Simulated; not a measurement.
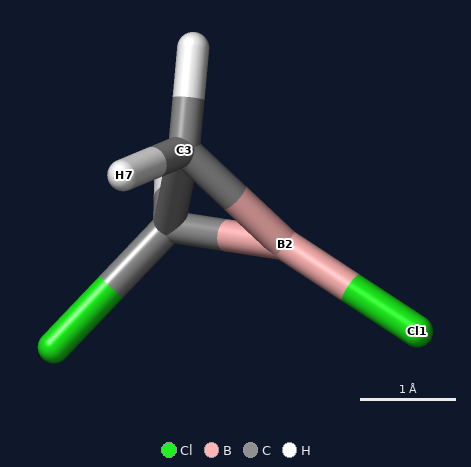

The starting structure (stick view, seen at an oblique angle; atoms are numbered from 1 in the order of the input). Bond lengths as drawn: B–C 1.52 Å, B–Cl 1.71 Å, C–C 1.55 Å, C–Cl 1.76 Å and C–H 1.08 to 1.09 Å.

## Molecular dynamics, with input and output: C2H3BCl2 (part 1 of 2)

- system: C2H3BCl2
- method: RKS revPBE-d4/def2-SVP

The geometry comes from this level: PBE0-D4/def2-TZVP. Figures and captions count atoms from 1; the log counts them from 0 in places.

## Input
```yaml
crystal:
  periodic: [false, false, false]
  atoms:
    - {symbol: Cl, position_ang: [-2.473608, 0.378090, 0.885926]}
    - {symbol: B, position_ang: [-0.888562, 0.008844, 0.368878]}
    - {symbol: C, position_ang: [0.595974, -0.074272, 0.662903]}
    - {symbol: C, position_ang: [0.073186, -0.200354, -0.790518]}
    - {symbol: Cl, position_ang: [0.361630, 1.120564, -1.915193]}
    - {symbol: H, position_ang: [1.079378, -0.967112, 1.048313]}
    - {symbol: H, position_ang: [1.111647, 0.842151, 0.942591]}
    - {symbol: H, position_ang: [0.232357, -1.164910, -1.258601]}
basis:
  gaussian: {orbitals: def2-SVP}
hamiltonian: {xc: {name: revPBE}, dispersion: d4}
md: {timestep: 2 fs, n_steps: 20, ensemble: nve, temperature: 1000, initial_velocities: maxwell_boltzmann, seed: 32}
```

Machine: 2 threads of AMD EPYC, 23 GiB of memory available, shared host.

Launch command:
```bash
dft run in.yaml --threads 2 --pin off --events-out ev --progress --plain --max-ram 4352MiB
```

## Output
```
Functional definition: revPBE
  name "revPBE"
  cite "Zhang & Yang, Phys. Rev. Lett. 80, 890 (1998) doi:10.1103/PhysRevLett.80.890"
  cite "Perdew, Burke & Ernzerhof, Phys. Rev. Lett. 77, 3865 (1996) doi:10.1103/PhysRevLett.77.3865"
  parameter kappa = 1.245
  parameter beta = 0.06672455060314922
  exchange = pbe_x(kappa = kappa, mu = beta*pi^2/3)
  correlation = pbe_c(beta = beta)
1034 factors; their error is unknown
mean field evaluation 1: about -27819.0040 eV, gradient 6.2e1 eV
mean field evaluation 2: about -27793.1817 eV, gradient 1.1e2 eV
mean field evaluation 4: about -27828.7891 eV, gradient 7.2e0 eV
mean field evaluation 8: about -27828.8591 eV, gradient 2.4e-1 eV
mean field evaluation 16: about -27828.8593 eV, gradient 4.3e-5 eV
mean field -27828.85928331 eV, -1022.6917155832 hartree, gradient 4.3e-5 eV, S^2 0.000000; 0 other end points of the search recorded, 0 dependent functions left out
the calculation of the forces begins
reference -27828.85932137 eV, -1022.6917169819 hartree; 27, 27 occupied and 66, 66 virtual orbitals, 1034 factors
md step     0: t =     0.00 fs  T =  1000.0 K  F+E_penalty+E_count = -27829.45242844 eV  E_kin = 0.775560 eV  conserved = -27828.67686845 eV  (28 SCF iters)
these checks for a lower state are left out or cut short: starts, cluster_reference, orbital_swaps, neighbouring_geometries, increment
1034 factors; their error is unknown
mean field -27828.62948035 eV, -1022.6832704802 hartree, gradient 2.6e-5 eV, S^2 0.000000; 0 other end points of the search recorded, 0 dependent functions left out
[... from here on the field's lines of each further geometry are left out, up to the last ...]
md step     1: t =     2.00 fs  T =   787.9 K  F+E_penalty+E_count = -27829.22586029 eV  E_kin = 0.611047 eV  conserved = -27828.61481290 eV  (29 SCF iters, 9 dispersion substeps)
md step     2: t =     4.00 fs  T =   648.8 K  F+E_penalty+E_count = -27829.15544912 eV  E_kin = 0.503188 eV  conserved = -27828.65226069 eV  (29 SCF iters, 9 dispersion substeps)
md step     3: t =     6.00 fs  T =   420.2 K  F+E_penalty+E_count = -27828.95727803 eV  E_kin = 0.325905 eV  conserved = -27828.63137282 eV  (29 SCF iters, 9 dispersion substeps)
md step     4: t =     8.00 fs  T =   301.5 K  F+E_penalty+E_count = -27828.85550568 eV  E_kin = 0.233807 eV  conserved = -27828.62169907 eV  (30 SCF iters, 9 dispersion substeps)
md step     5: t =    10.00 fs  T =   389.4 K  F+E_penalty+E_count = -27828.95905832 eV  E_kin = 0.302041 eV  conserved = -27828.65701750 eV  (29 SCF iters, 9 dispersion substeps)
md step     6: t =    12.00 fs  T =   399.8 K  F+E_penalty+E_count = -27828.92383898 eV  E_kin = 0.310056 eV  conserved = -27828.61378326 eV  (29 SCF iters, 9 dispersion substeps)
md step     7: t =    14.00 fs  T =   525.5 K  F+E_penalty+E_count = -27829.06487825 eV  E_kin = 0.407575 eV  conserved = -27828.65730345 eV  (30 SCF iters, 9 dispersion substeps)
md step     8: t =    16.00 fs  T =   517.7 K  F+E_penalty+E_count = -27829.03582856 eV  E_kin = 0.401493 eV  conserved = -27828.63433605 eV  (29 SCF iters, 9 dispersion substeps)
md step     9: t =    18.00 fs  T =   523.4 K  F+E_penalty+E_count = -27829.04119705 eV  E_kin = 0.405944 eV  conserved = -27828.63525355 eV  (30 SCF iters, 9 dispersion substeps)
md step    10: t =    20.00 fs  T =   574.5 K  F+E_penalty+E_count = -27829.09727601 eV  E_kin = 0.445595 eV  conserved = -27828.65168098 eV  (29 SCF iters, 9 dispersion substeps)
md step    11: t =    22.00 fs  T =   522.8 K  F+E_penalty+E_count = -27829.02171403 eV  E_kin = 0.405486 eV  conserved = -27828.61622765 eV  (30 SCF iters, 9 dispersion substeps)
md step    12: t =    24.00 fs  T =   592.9 K  F+E_penalty+E_count = -27829.12070214 eV  E_kin = 0.459865 eV  conserved = -27828.66083731 eV  (30 SCF iters, 9 dispersion substeps)
md step    13: t =    26.00 fs  T =   530.9 K  F+E_penalty+E_count = -27829.04790703 eV  E_kin = 0.411779 eV  conserved = -27828.63612809 eV  (30 SCF iters, 9 dispersion substeps)
md step    14: t =    28.00 fs  T =   481.4 K  F+E_penalty+E_count = -27829.01105652 eV  E_kin = 0.373327 eV  conserved = -27828.63772924 eV  (30 SCF iters, 9 dispersion substeps)
md step    15: t =    30.00 fs  T =   491.5 K  F+E_penalty+E_count = -27829.03704111 eV  E_kin = 0.381203 eV  conserved = -27828.65583763 eV  (30 SCF iters, 9 dispersion substeps)
md step    16: t =    32.00 fs  T =   382.6 K  F+E_penalty+E_count = -27828.91208269 eV  E_kin = 0.296707 eV  conserved = -27828.61537544 eV  (31 SCF iters, 9 dispersion substeps)
md step    17: t =    34.00 fs  T =   447.1 K  F+E_penalty+E_count = -27829.00681141 eV  E_kin = 0.346788 eV  conserved = -27828.66002321 eV  (31 SCF iters, 9 dispersion substeps)
md step    18: t =    36.00 fs  T =   456.1 K  F+E_penalty+E_count = -27828.99055072 eV  E_kin = 0.353704 eV  conserved = -27828.63684637 eV  (29 SCF iters, 9 dispersion substeps)
md step    19: t =    38.00 fs  T =   508.5 K  F+E_penalty+E_count = -27829.03337145 eV  E_kin = 0.394408 eV  conserved = -27828.63896343 eV  (30 SCF iters, 9 dispersion substeps)
the calculation of the forces begins
reference -27828.55071601 eV, -1022.6803759443 hartree; 27, 27 occupied and 66, 66 virtual orbitals, 1034 factors
1034 factors; their error is unknown
mean field evaluation 192: about -27828.5507 eV, gradient 2.5e-3 eV
mean field -27828.55067783 eV, -1022.6803745412 hartree, gradient 3.3e-5 eV, S^2 0.000000; 1 other end points of the search recorded, 0 dependent functions left out
the calculation of the forces begins
reference -27828.55071601 eV, -1022.6803759443 hartree; 27, 27 occupied and 66, 66 virtual orbitals, 1034 factors
md step    20: t =    40.00 fs  T =   611.2 K  F+E_penalty+E_count = -27829.13405373 eV  E_kin = 0.474043 eV  conserved = -27828.66001032 eV  (31 SCF iters, 9 dispersion substeps)
```

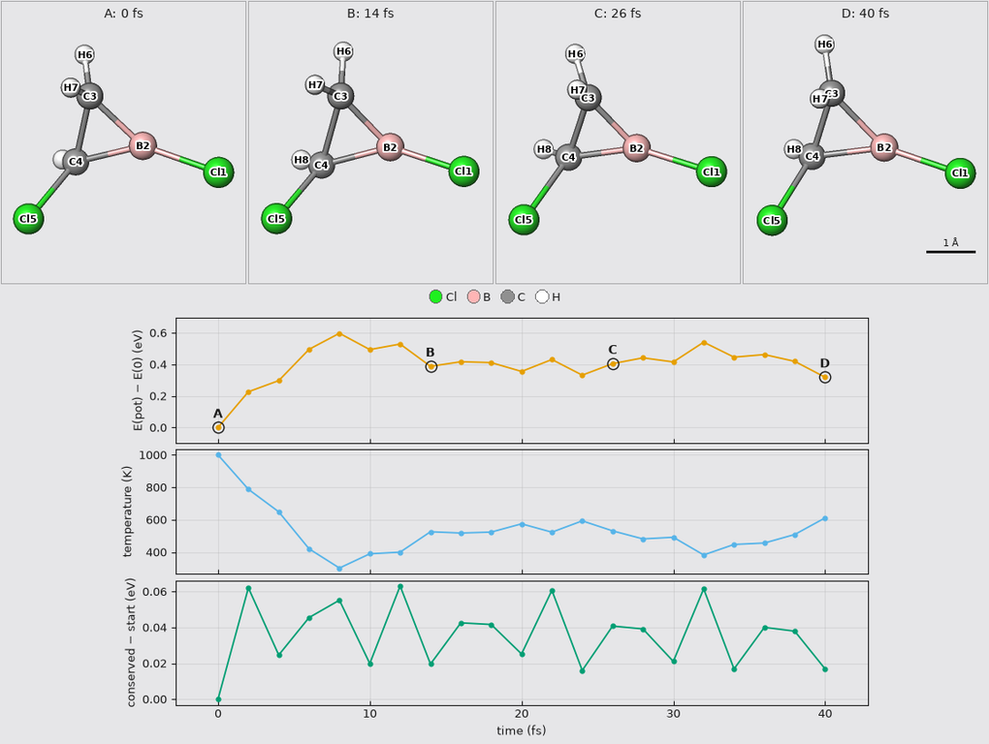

Frames of the molecular dynamics (ball-and-stick, seen at a tilt) above the curves, on which the letters mark them. The trajectory kept here has 21 frames over 40 fs. The temperature starts at 1000 K, ranges from 301 to 1000 K and averages 509 K over the second half. The potential energy ends 0.318 eV above its first value. The conserved quantity stays within 0.063 eV. After an unweighted best fit of the last frame on the first, the root-mean-square displacement is 0.16 Å.

```
Total energy: -27829.13409191 eV, -1022.7018146130 hartree
Atom 0 at    -2.479810     0.434125     0.889859 Å, force     0.626480    -0.406600    -0.540121 eV/Å
Atom 1 at    -0.917362    -0.119618     0.283822 Å, force     1.197608    -0.026154     0.623509 eV/Å
Atom 2 at     0.618978    -0.149194     0.686724 Å, force    -1.994310     1.884864    -0.637816 eV/Å
Atom 3 at     0.214283    -0.296492    -0.788952 Å, force    -0.878224    -0.586759    -0.206897 eV/Å
Atom 4 at     0.315271     1.157240    -1.906778 Å, force     0.396836    -0.585523     0.270488 eV/Å
Atom 5 at     1.242726    -0.766632     1.291112 Å, force     0.831598    -1.210207     0.266424 eV/Å
Atom 6 at     0.866983     0.907360     0.849657 Å, force     0.132938     0.465562     0.501430 eV/Å
Atom 7 at     0.515650    -1.275172    -1.233072 Å, force    -0.312925     0.464817    -0.277018 eV/Å
Dipole moment:     0.097998    -0.255901     0.221334 e Å
```

## Trajectory as extended XYZ (Å, eV, eV/Å), 21 frames, from step=0 to step=20
```
8
Properties=species:S:1:pos:R:3:forces:R:3 step=0 time_fs=0.0 energy=-27829.45243 temperature=1000.0
Cl   -2.4736    0.3781    0.8859   -0.5738   0.1482   0.1942
B    -0.8886    0.0088    0.3689   -0.2174  -0.0460   0.0709
C     0.5960   -0.0743    0.6629    0.0156  -0.0237   0.0911
C     0.0732   -0.2004   -0.7905    0.0010   0.0059  -0.0475
Cl    0.3616    1.1206   -1.9152    0.0847   0.5283  -0.4528
H     1.0794   -0.9671    1.0483    0.2980  -0.5003   0.2352
H     1.1116    0.8422    0.9426    0.3000   0.5080   0.1840
H     0.2324   -1.1649   -1.2586    0.0919  -0.6204  -0.2750
8
Properties=species:S:1:pos:R:3:forces:R:3 step=1 time_fs=2.0 energy=-27829.22586 temperature=787.9
Cl   -2.4664    0.3809    0.8861   -0.2902  -0.0119   0.0682
B    -0.8757   -0.0213    0.3546   -1.3415   0.6088   0.3330
C     0.5818   -0.0563    0.6799    1.0141  -1.3825   0.2223
C     0.0653   -0.1914   -0.8142   -0.1712   1.6400   1.6445
Cl    0.3595    1.1171   -1.9093    0.1146   0.8829  -0.7121
H     1.0059   -1.0368    1.1044   -0.1565   1.2367  -0.4891
H     1.1204    0.8772    0.8820    0.2181   0.0657   0.4217
H     0.2421   -1.1057   -1.2339    0.6126  -3.0399  -1.4885
8
Properties=species:S:1:pos:R:3:forces:R:3 step=2 time_fs=4.0 energy=-27829.15545 temperature=648.8
Cl   -2.4595    0.3837    0.8863   -0.1408  -0.1446  -0.0180
B    -0.8676   -0.0493    0.3415   -2.1016   1.1172   0.5508
C     0.5709   -0.0428    0.6976    1.4702  -1.0575   0.0032
C     0.0568   -0.1771   -0.8327    0.6472  -1.9581   0.7459
Cl    0.3575    1.1147   -1.9041    0.1730   1.2751  -0.9911
H     0.9264   -1.0592    1.1418    0.0829   1.6096  -0.6588
H     1.1376    0.9148    0.8375   -0.1656  -0.6976   0.5562
H     0.2753   -1.1628   -1.2662    0.0347  -0.1441  -0.1882
8
Properties=species:S:1:pos:R:3:forces:R:3 step=3 time_fs=6.0 energy=-27828.95728 temperature=420.2
Cl   -2.4527    0.3863    0.8864   -0.1481  -0.2291  -0.0594
B    -0.8670   -0.0733    0.3304   -2.1917   1.4946   0.6094
C     0.5647   -0.0327    0.7153    0.9086   0.0601  -0.8538
C     0.0505   -0.1691   -0.8487    1.2099  -4.2678   0.3818
Cl    0.3557    1.1136   -1.9000    0.2148   1.5659  -1.1954
H     0.8501   -1.0199    1.1539    0.7316   0.5084  -0.2100
H     1.1484    0.9256    0.8144   -0.2896  -0.8526   0.6854
H     0.3099   -1.2255   -1.3057   -0.4356   1.7206   0.6419
8
Properties=species:S:1:pos:R:3:forces:R:3 step=4 time_fs=8.0 energy=-27828.85551 temperature=301.5
Cl   -2.4461    0.3887    0.8865   -0.2991  -0.2510  -0.0567
B    -0.8742   -0.0919    0.3215   -1.6496   1.7451   0.5313
C     0.5614   -0.0224    0.7302   -0.4349   1.0506  -2.0392
C     0.0480   -0.1749   -0.8635    1.2001  -4.3201   0.8381
Cl    0.3542    1.1142   -1.8972    0.1986   1.6779  -1.2583
H     0.8018   -0.9612    1.1580    1.3688  -1.3934   0.5907
H     1.1481    0.9038    0.8175    0.0478  -0.1524   0.7480
H     0.3277   -1.2223   -1.3206   -0.4317   1.6432   0.6462
8
Properties=species:S:1:pos:R:3:forces:R:3 step=5 time_fs=10.0 energy=-27828.95906 temperature=389.4
Cl   -2.4399    0.3908    0.8866   -0.5708  -0.2013  -0.0142
B    -0.8873   -0.1043    0.3144   -0.7557   1.7742   0.4173
C     0.5568   -0.0087    0.7386   -1.1805  -0.6284  -2.0326
C     0.0493   -0.1945   -0.8756    0.6060  -2.0421   1.9914
Cl    0.3528    1.1166   -1.8958    0.1068   1.5628  -1.1555
H     0.8059   -0.9558    1.1847    1.1035  -0.8757   0.2845
H     1.1497    0.8762    0.8492    0.5281   0.7806   0.6991
H     0.3290   -1.1561   -1.3107    0.1626  -0.3701  -0.1899
```

The run behind this (8 atoms in its input) needed 26 s of wall time on 2 threads of AMD EPYC 7B13. The machine was shared, and the program was a development build.
